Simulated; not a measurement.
Geometry relaxation of Ti (part 1 of 3)

The run: geometry relaxation of Ti (interface cell, 22 atoms in the cell). Method and program: DFT PBE, scalar-relativistic, plane waves, PAW, no spin polarisation.

The structure derives from an entry of the Crystallography Open Database. It belongs to a series of runs on one base structure; here: symmetric tilt boundary Sigma 11 (3 1 1), mirror between planes, shift [0.5, 0]. Figures and captions count atoms from 1; the log counts them from 0 in places.

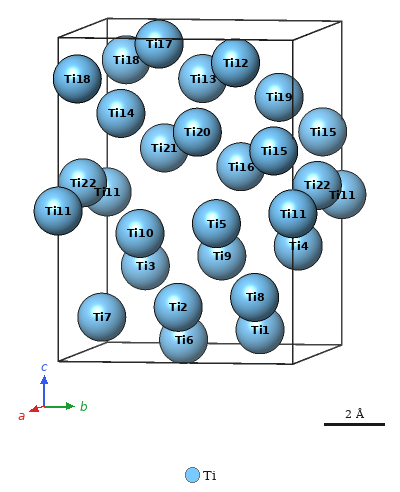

Figure 1. The input geometry (spheres-only view of the cell of the calculation, seen slightly off an axis; atoms are numbered from 1 in the order of the input). An atom can appear more than once, as a periodic image.

Summary:

| quantity | value |
| --- | --- |
| outcome | converged |
| electrons treated | 264 |
| free energy | −54989.8700 eV |
| Fermi energy | 13.183 eV |
| gap on the k-point mesh | none (metallic) |
| final volume | 383.58 Å³ |
| largest force (length of the vector) at the end | 0.012 eV/Å |
| hardware | 4 threads of AMD EPYC (Zen 5), 32 GiB of memory available, shared host |
| wall time | 7.6 min (CPU time 30 min) |
| peak memory | 2.7 GiB |

Input:
```yaml
crystal:
  lattice:
    - [4.6039800672, 0.0, 0.0]
    - [-2.3019900336, 7.6348372127, 0.0]
    - [0.0, 0.0, 11.0972903327]
  atoms:
    - { symbol: Ti, position: [0.3636363636, 0.7272727273, 0.0663165035] }
    - { symbol: Ti, position: [0.7272727273, 0.4545454545, 0.154767992] }
    - { symbol: Ti, position: [0.0909090909, 0.1818181818, 0.2432194805] }
    - { symbol: Ti, position: [0.4545454545, 0.9090909091, 0.3316709691] }
    - { symbol: Ti, position: [0.8181818182, 0.6363636364, 0.4201224576] }
    - { symbol: Ti, position: [0.1818181818, 0.3636363636, 0.0220907593] }
    - { symbol: Ti, position: [0.5454545455, 0.0909090909, 0.1105422478] }
    - { symbol: Ti, position: [0.9090909091, 0.8181818182, 0.1989937363] }
    - { symbol: Ti, position: [0.2727272727, 0.5454545455, 0.2874452248] }
    - { symbol: Ti, position: [0.6363636364, 0.2727272727, 0.3758967133] }
    - { symbol: Ti, position: [0.0, 0.0, 0.4643482018] }
    - { symbol: Ti, position: [0.8636363636, 0.7272727273, 0.9201666833] }
    - { symbol: Ti, position: [0.2272727273, 0.4545454545, 0.8317151948] }
    - { symbol: Ti, position: [0.5909090909, 0.1818181818, 0.7432637063] }
    - { symbol: Ti, position: [0.9545454545, 0.9090909091, 0.6548122178] }
    - { symbol: Ti, position: [0.3181818182, 0.6363636364, 0.5663607293] }
    - { symbol: Ti, position: [0.6818181818, 0.3636363636, 0.9643924276] }
    - { symbol: Ti, position: [0.0454545455, 0.0909090909, 0.8759409391] }
    - { symbol: Ti, position: [0.4090909091, 0.8181818182, 0.7874894506] }
    - { symbol: Ti, position: [0.7727272727, 0.5454545455, 0.699037962] }
    - { symbol: Ti, position: [0.1363636364, 0.2727272727, 0.6105864735] }
    - { symbol: Ti, position: [0.5, 0.0, 0.522134985] }
basis:
  ecutwfc: 420
kpoints:
  mp_grid: { grid: [8, 8, 3] }
hamiltonian:
  xc: pbe
scf:
  occupations: { method: gaussian, width: 0.1 }
output:
  forces: true
  stress: true
  eigenvalues: true
  populations: true
relax:
  adjacent_minimum: "off"
  f_tol: 0.02
  max_steps: 60
  cell: { fix: [a, b, alpha, beta, gamma], stress_tol: 0.1 }
```

Launch command:
```bash
dft run input.yaml --threads 4 --pin off --max-ram 11264MiB --backend cpu --events-out ev --progress --plain --runs-dir out
```

Output:
```
Engine: dft, x86_64-unknown-linux-gnu
Pseudopotentials: kind: paw
Pseudopotential: Ti, paw, valence charge 12, recommended cutoff 420 eV (normal), Ti.paw
Functional definition: PBE
  parameter kappa = 0.804
  parameter beta = 0.06672455060314922
  exchange = pbe_x(kappa = kappa, mu = beta*pi^2/3)
  correlation = pbe_c(beta = beta)
Crystal: 22 atoms, lattice volume = 390.077 Å³
Basis set: ecut = 420 eV, 7643 PW (Γ), exchange–correlation on 64×108×150 points (8 copies of the dense FFT grid, shifted against one another)
Bands: 159, of which v1, the nominal top of the filled ones, is band 132 counted from 1 (131 counted from 0)
Symmetry: 4 space group operations
Space group: Aem2 (ITA 39), of the structure as read, at distance tolerance 7.3e-5 Å
k-points: 42 of 192 (time reversal used)
Non-local potential: Ti, projectors of the file, l = 0: 3, l = 1: 2, l = 2: 3, l = 3: 1
PAW form: soft (Blöchl's): semilocal exchange-correlation on the pseudo side does not see the compensation charge
PAW one-centre angular grid: Ti, 590 points (default); XC on 64 Gauss nodes
Initial density: superposition of atomic densities (neutral atoms: chi_scale 0, normalization atom), corrected by the library's trained network
Initial wavefunctions: pseudopotential atomic-orbital guess
Functional: x = pbe(κ = 0.804, μ = 0.2195149727645171), c = pbe(β = 0.06672455060314922)
SCF iter   1: F=—  HF=-54983.981707 eV  |F-HF|=—  |Δ(HF+E_count)|=         —  Δρ=1.04e-2  dr2=8.80e-1  ethr=1.77e-3  ⟨swp⟩=8.2  Hψ=29192  notcnv=0
preconditioner: auto → Kerker (q_TF=auto, 2.556 Å⁻¹)  [metal: Δε(μ)=0.002 eV  Ē_g=2.239 eV  σ=0.100 eV  W_gap=0.01  n_scr=114 (ndim 8)  ℏωp=17.6 eV  f_vac=0.000  D(μ)=39.27/eV (n_scr^D=510)]
SCF iter   2: F=—  HF=-54983.936786 eV  |F-HF|=—  |Δ(HF+E_count)|=   4.49e-2  Δρ=4.48e-3  dr2=1.60e-1  ethr=3.33e-4  ⟨swp⟩=1.0  Hψ=7686  notcnv=0  defer=1
SCF iter   3: F=—  HF=-54983.925048 eV  |F-HF|=—  |Δ(HF+E_count)|=   1.17e-2  Δρ=1.16e-3  dr2=6.43e-3  ethr=6.07e-5  ⟨swp⟩=2.0  Hψ=7460  notcnv=0  defer=1
SCF iter   4: F=—  HF=-54983.924433 eV  |F-HF|=—  |Δ(HF+E_count)|=   6.15e-4  Δρ=4.49e-4  dr2=1.21e-3  ethr=2.43e-6  ⟨swp⟩=2.0  Hψ=8000  notcnv=0  defer=1
SCF iter   5: F=—  HF=-54983.924287 eV  |F-HF|=—  |Δ(HF+E_count)|=   1.46e-4  Δρ=1.20e-4  dr2=8.92e-5  ethr=4.59e-7  ⟨swp⟩=2.0  Hψ=8206  notcnv=0  defer=1
SCF iter   6: F=—  HF=-54983.924358 eV  |F-HF|=—  |Δ(HF+E_count)|=   7.13e-5  Δρ=4.28e-5  dr2=1.28e-5  ethr=3.38e-8  ⟨swp⟩=2.0  Hψ=8111  notcnv=0  defer=3
SCF iter   7: F=—  HF=-54983.924357 eV  |F-HF|=—  |Δ(HF+E_count)|=   1.24e-6  Δρ=1.24e-5  dr2=1.07e-6  ethr=4.84e-9  ⟨swp⟩=2.0  Hψ=7832  notcnv=0  defer=3
SCF iter   8: F=—  HF=-54983.924357 eV  |F-HF|=—  |Δ(HF+E_count)|=   1.84e-7  Δρ=4.92e-6  dr2=1.69e-7  ethr=4.05e-10  ⟨swp⟩=2.4  Hψ=10408  notcnv=0  defer=3
SCF iter   9: F=-54983.924357 eV  HF=-54983.924357 eV  |F-HF|=8.57e-9  |Δ(HF+E_count)|=   2.10e-8  Δρ=1.39e-6  dr2=1.17e-8  ethr=3.79e-11  ⟨swp⟩=10.8  Hψ=22944  notcnv=0
SCF 1 converged in 9 iterations: F = -54983.924357 eV  dr2 = 1.17e-8
  greatest PAW one-centre occupation: 0.999 electrons in one spin orbital (limit 2), on the Ti atom at site 18 (counted from 0), in its partial waves of l = 0
relax step   1: F+E_penalty+E_count = -54983.92435670 eV  Δ(F+E_penalty+E_count) = +0.000e0 eV  max|allowed force component| = 3.395e0 eV/Å  Δτ_max = 0.0000 Å  P = +1.762 GPa  Ω = 390.077 Å³  fix = [a, b, alpha, beta, gamma]  reactions: a +2.403, b +1.707 GPa; gamma +0.210 GPa/rad  (9 SCF iters, dr2 threshold 1.00e-7 eV, accepted)
Crystal: 22 atoms, lattice volume = 370.646 Å³
Basis set: ecut = 420 eV, 7233 PW (Γ), exchange–correlation on 64×108×150 points (8 copies of the dense FFT grid, shifted against one another)
Initial density: handed on by an earlier stage of this run
Initial wavefunctions: those handed on with the density
SCF iter   1: F=—  HF=-54988.158176 eV  |F-HF|=—  |Δ(HF+E_count)|=         —  Δρ=3.98e-2  dr2=2.76e1  ethr=3.10e-3  ⟨swp⟩=10.7  Hψ=28822  notcnv=0
preconditioner: auto → Kerker (q_TF=auto, 2.578 Å⁻¹)  [metal: Δε(μ)=0.004 eV  Ē_g=2.400 eV  σ=0.100 eV  W_gap=0.02  n_scr=114 (ndim 8)  ℏωp=18.1 eV  f_vac=0.000  D(μ)=31.25/eV (n_scr^D=366)]
SCF iter   2: F=—  HF=-54987.089095 eV  |F-HF|=—  |Δ(HF+E_count)|=    1.07e0  Δρ=1.61e-2  dr2=4.85e0  ethr=3.10e-3  ⟨swp⟩=2.1  Hψ=8210  notcnv=0  defer=406
SCF iter   3: F=—  HF=-54986.812461 eV  |F-HF|=—  |Δ(HF+E_count)|=   2.77e-1  Δρ=3.55e-3  dr2=8.21e-2  ethr=1.84e-3  ⟨swp⟩=2.0  Hψ=6905  notcnv=0  defer=412
SCF iter   4: F=—  HF=-54986.805255 eV  |F-HF|=—  |Δ(HF+E_count)|=   7.21e-3  Δρ=1.11e-3  dr2=7.62e-3  ethr=3.11e-5  ⟨swp⟩=2.0  Hψ=8129  notcnv=0  defer=413
SCF iter   5: F=—  HF=-54986.804240 eV  |F-HF|=—  |Δ(HF+E_count)|=   1.01e-3  Δρ=3.43e-4  dr2=6.63e-4  ethr=2.88e-6  ⟨swp⟩=2.0  Hψ=7953  notcnv=0  defer=413
SCF iter   6: F=—  HF=-54986.804319 eV  |F-HF|=—  |Δ(HF+E_count)|=   7.97e-5  Δρ=1.11e-4  dr2=8.56e-5  ethr=2.51e-7  ⟨swp⟩=2.0  Hψ=8345  notcnv=0  defer=413
SCF iter   7: F=—  HF=-54986.804311 eV  |F-HF|=—  |Δ(HF+E_count)|=   8.65e-6  Δρ=2.97e-5  dr2=4.91e-6  ethr=3.24e-8  ⟨swp⟩=2.0  Hψ=7872  notcnv=0  defer=413
SCF iter   8: F=-54986.804310 eV  HF=-54986.804310 eV  |F-HF|=1.61e-7  |Δ(HF+E_count)|=   6.33e-7  Δρ=7.51e-6  dr2=2.99e-7  ethr=8.33e-10  ⟨swp⟩=12.6  Hψ=29697  notcnv=0
SCF 2 converged in 8 iterations: F = -54986.804310 eV  dr2 = 2.99e-7
[... from here on the iterations of each SCF are left out, up to the last one ...]
relax step   2: F+E_penalty+E_count = -54986.80431003 eV  Δ(F+E_penalty+E_count) = -2.880e0 eV  max|allowed force component| = 2.271e0 eV/Å  Δτ_max = 0.1935 Å  P = +5.382 GPa  Ω = 370.646 Å³  energy of the carried Pulay correction = +2.249e-3 eV  fix = [a, b, alpha, beta, gamma]  reactions: a +4.534, b +5.437 GPa; gamma -0.272 GPa/rad  (8 SCF iters, dr2 threshold 2.20e-6 eV, accepted)
Crystal: 22 atoms, lattice volume = 371.270 Å³
Basis set: ecut = 420 eV, 7257 PW (Γ), exchange–correlation on 64×108×150 points (8 copies of the dense FFT grid, shifted against one another)
preconditioner: auto → Kerker (q_TF=auto, 2.578 Å⁻¹)  [metal: Δε(μ)=0.002 eV  Ē_g=2.355 eV  σ=0.100 eV  W_gap=0.01  n_scr=114 (ndim 8)  ℏωp=18.1 eV  f_vac=0.000  D(μ)=34.12/eV (n_scr^D=414)]
SCF 3 converged in 8 iterations: F = -54988.409860 eV  dr2 = 1.97e-7
relax step   3: F+E_penalty+E_count = -54988.40986013 eV  Δ(F+E_penalty+E_count) = -1.606e0 eV  max|allowed force component| = 1.264e0 eV/Å  Δτ_max = 0.2000 Å  P = +4.375 GPa  Ω = 371.270 Å³  energy of the carried Pulay correction = +2.175e-3 eV  fix = [a, b, alpha, beta, gamma]  reactions: a +3.123, b +5.257 GPa; gamma -0.644 GPa/rad  (8 SCF iters, dr2 threshold 2.20e-6 eV, accepted)
Crystal: 22 atoms, lattice volume = 381.601 Å³
Basis set: ecut = 420 eV, 7427 PW (Γ), exchange–correlation on 64×108×150 points (8 copies of the dense FFT grid, shifted against one another)
preconditioner: auto → Kerker (q_TF=auto, 2.566 Å⁻¹)  [metal: Δε(μ)=0.001 eV  Ē_g=2.322 eV  σ=0.100 eV  W_gap=0.01  n_scr=114 (ndim 8)  ℏωp=17.8 eV  f_vac=0.000  D(μ)=34.64/eV (n_scr^D=416)]
SCF 4 converged in 8 iterations: F = -54989.460639 eV  dr2 = 9.61e-7
relax step   4: F+E_penalty+E_count = -54989.46063944 eV  Δ(F+E_penalty+E_count) = -1.051e0 eV  max|allowed force component| = 5.797e-1 eV/Å  Δτ_max = 0.1948 Å  P = +0.920 GPa  Ω = 381.601 Å³  energy of the carried Pulay correction = +9.671e-4 eV  fix = [a, b, alpha, beta, gamma]  reactions: a +0.178, b +2.003 GPa; gamma -0.550 GPa/rad  (8 SCF iters, dr2 threshold 2.20e-6 eV, accepted)
Crystal: 22 atoms, lattice volume = 388.946 Å³
Basis set: ecut = 420 eV, 7631 PW (Γ), exchange–correlation on 64×108×150 points (8 copies of the dense FFT grid, shifted against one another)
preconditioner: auto → Kerker (q_TF=auto, 2.558 Å⁻¹)  [metal: Δε(μ)=0.014 eV  Ē_g=2.312 eV  σ=0.100 eV  W_gap=0.08  n_scr=114 (ndim 8)  ℏωp=17.7 eV  f_vac=0.000  D(μ)=24.66/eV (n_scr^D=284)]
SCF 5 converged in 8 iterations: F = -54989.757554 eV  dr2 = 4.32e-7
relax step   5: F+E_penalty+E_count = -54989.75755355 eV  Δ(F+E_penalty+E_count) = -2.969e-1 eV  max|allowed force component| = 2.618e-1 eV/Å  Δτ_max = 0.1719 Å  P = -1.130 GPa  Ω = 388.946 Å³  energy of the carried Pulay correction = +1.278e-4 eV  fix = [a, b, alpha, beta, gamma]  reactions: a -1.168, b -0.041 GPa; gamma -0.340 GPa/rad  (8 SCF iters, dr2 threshold 2.20e-6 eV, accepted)
Crystal: 22 atoms, lattice volume = 382.207 Å³
Basis set: ecut = 420 eV, 7451 PW (Γ), exchange–correlation on 64×108×150 points (8 copies of the dense FFT grid, shifted against one another)
preconditioner: auto → Kerker (q_TF=auto, 2.565 Å⁻¹)  [metal: Δε(μ)=0.001 eV  Ē_g=2.346 eV  σ=0.100 eV  W_gap=0.01  n_scr=114 (ndim 8)  ℏωp=17.8 eV  f_vac=0.000  D(μ)=24.33/eV (n_scr^D=276)]
SCF 6 converged in 7 iterations: F = -54989.852172 eV  dr2 = 7.37e-7
relax step   6: F+E_penalty+E_count = -54989.85217232 eV  Δ(F+E_penalty+E_count) = -9.462e-2 eV  max|allowed force component| = 1.168e-1 eV/Å  Δτ_max = 0.0735 Å  P = +0.687 GPa  Ω = 382.207 Å³  energy of the carried Pulay correction = +8.973e-4 eV  fix = [a, b, alpha, beta, gamma]  reactions: a +0.201, b +1.359 GPa; gamma -0.349 GPa/rad  (7 SCF iters, dr2 threshold 2.20e-6 eV, accepted)
Crystal: 22 atoms, lattice volume = 383.909 Å³
Basis set: ecut = 420 eV, 7479 PW (Γ), exchange–correlation on 64×108×150 points (8 copies of the dense FFT grid, shifted against one another)
preconditioner: auto → Kerker (q_TF=auto, 2.563 Å⁻¹)  [metal: Δε(μ)=0.000 eV  Ē_g=2.329 eV  σ=0.100 eV  W_gap=0.00  n_scr=114 (ndim 8)  ℏωp=17.8 eV  f_vac=0.000  D(μ)=22.98/eV (n_scr^D=230)]
SCF 7 converged in 7 iterations: F = -54989.821732 eV  dr2 = 3.14e-7
relax step   7: F+E_penalty+E_count = -54989.82173158 eV  Δ(F+E_penalty+E_count) = +3.044e-2 eV  max|allowed force component| = 2.148e-1 eV/Å  Δτ_max = 0.1074 Å  P = +0.146 GPa  Ω = 383.909 Å³  energy of the carried Pulay correction = +7.017e-4 eV  fix = [a, b, alpha, beta, gamma]  (7 SCF iters, dr2 threshold 8.53e-7 eV, rejected (line search))
Crystal: 22 atoms, lattice volume = 382.906 Å³
Basis set: ecut = 420 eV, 7467 PW (Γ), exchange–correlation on 64×108×150 points (8 copies of the dense FFT grid, shifted against one another)
preconditioner: auto → Kerker (q_TF=auto, 2.564 Å⁻¹)  [metal: Δε(μ)=0.002 eV  Ē_g=2.330 eV  σ=0.100 eV  W_gap=0.01  n_scr=114 (ndim 8)  ℏωp=17.8 eV  f_vac=0.000  D(μ)=23.87/eV (n_scr^D=248)]
SCF 8 converged in 10 iterations: F = -54989.853135 eV  dr2 = 2.30e-10
relax step   8: F+E_penalty+E_count = -54989.85313487 eV  Δ(F+E_penalty+E_count) = -9.626e-4 eV  max|allowed force component| = 2.751e-1 eV/Å  Δτ_max = 0.0537 Å  P = +0.460 GPa  Ω = 382.906 Å³  energy of the carried Pulay correction = +8.169e-4 eV  fix = [a, b, alpha, beta, gamma]  reactions: a -0.014, b +1.146 GPa; gamma -0.350 GPa/rad  (10 SCF iters, accepted)
Crystal: 22 atoms, lattice volume = 383.655 Å³
preconditioner: auto → Kerker (q_TF=auto, 2.564 Å⁻¹)  [metal: Δε(μ)=0.004 eV  Ē_g=2.323 eV  σ=0.100 eV  W_gap=0.03  n_scr=114 (ndim 8)  ℏωp=17.8 eV  f_vac=0.000  D(μ)=24.41/eV (n_scr^D=276)]
SCF 9 converged in 7 iterations: F = -54989.864094 eV  dr2 = 3.65e-7
relax step   9: F+E_penalty+E_count = -54989.86409445 eV  Δ(F+E_penalty+E_count) = -1.096e-2 eV  max|allowed force component| = 1.038e-1 eV/Å  Δτ_max = 0.0900 Å  P = +0.250 GPa  Ω = 383.655 Å³  energy of the carried Pulay correction = +7.307e-4 eV  fix = [a, b, alpha, beta, gamma]  reactions: a -0.165, b +1.004 GPa; gamma -0.353 GPa/rad  (7 SCF iters, dr2 threshold 2.20e-6 eV, accepted)
Crystal: 22 atoms, lattice volume = 383.561 Å³
preconditioner: auto → Kerker (q_TF=auto, 2.564 Å⁻¹)  [metal: Δε(μ)=0.001 eV  Ē_g=2.324 eV  σ=0.100 eV  W_gap=0.01  n_scr=114 (ndim 8)  ℏωp=17.8 eV  f_vac=0.000  D(μ)=23.96/eV (n_scr^D=248)]
SCF 10 converged in 7 iterations: F = -54989.870052 eV  dr2 = 6.27e-8
relax step  10: F+E_penalty+E_count = -54989.87005206 eV  Δ(F+E_penalty+E_count) = -5.958e-3 eV  max|allowed force component| = 4.783e-2 eV/Å  Δτ_max = 0.0335 Å  P = +0.267 GPa  Ω = 383.561 Å³  energy of the carried Pulay correction = +7.415e-4 eV  fix = [a, b, alpha, beta, gamma]  reactions: a -0.154, b +0.996 GPa; gamma -0.347 GPa/rad  (7 SCF iters, dr2 threshold 6.73e-7 eV, accepted)
Crystal: 22 atoms, lattice volume = 383.582 Å³
preconditioner: auto → Kerker (q_TF=auto, 2.564 Å⁻¹)  [metal: Δε(μ)=0.004 eV  Ē_g=2.323 eV  σ=0.100 eV  W_gap=0.02  n_scr=114 (ndim 8)  ℏωp=17.8 eV  f_vac=0.000  D(μ)=23.87/eV (n_scr^D=248)]
SCF 11 converged in 6 iterations: F = -54989.870771 eV  dr2 = 1.81e-8
relax step  11: F+E_penalty+E_count = -54989.87077084 eV  Δ(F+E_penalty+E_count) = -7.188e-4 eV  max|allowed force component| = 1.184e-2 eV/Å  Δτ_max = 0.0074 Å  P = +0.264 GPa  Ω = 383.582 Å³  energy of the carried Pulay correction = +7.391e-4 eV  fix = [a, b, alpha, beta, gamma]  reactions: a -0.164, b +0.992 GPa; gamma -0.348 GPa/rad  (6 SCF iters, dr2 threshold 1.43e-7 eV, accepted)
Initial wavefunctions: pseudopotential atomic-orbital guess (no wavefunctions were taken with the density)
iter 1 solved again at ethr=1.86e-7 eV; its pass at ethr=3.10e-3 eV (dr2=4.92e-4 eV) is discarded
```
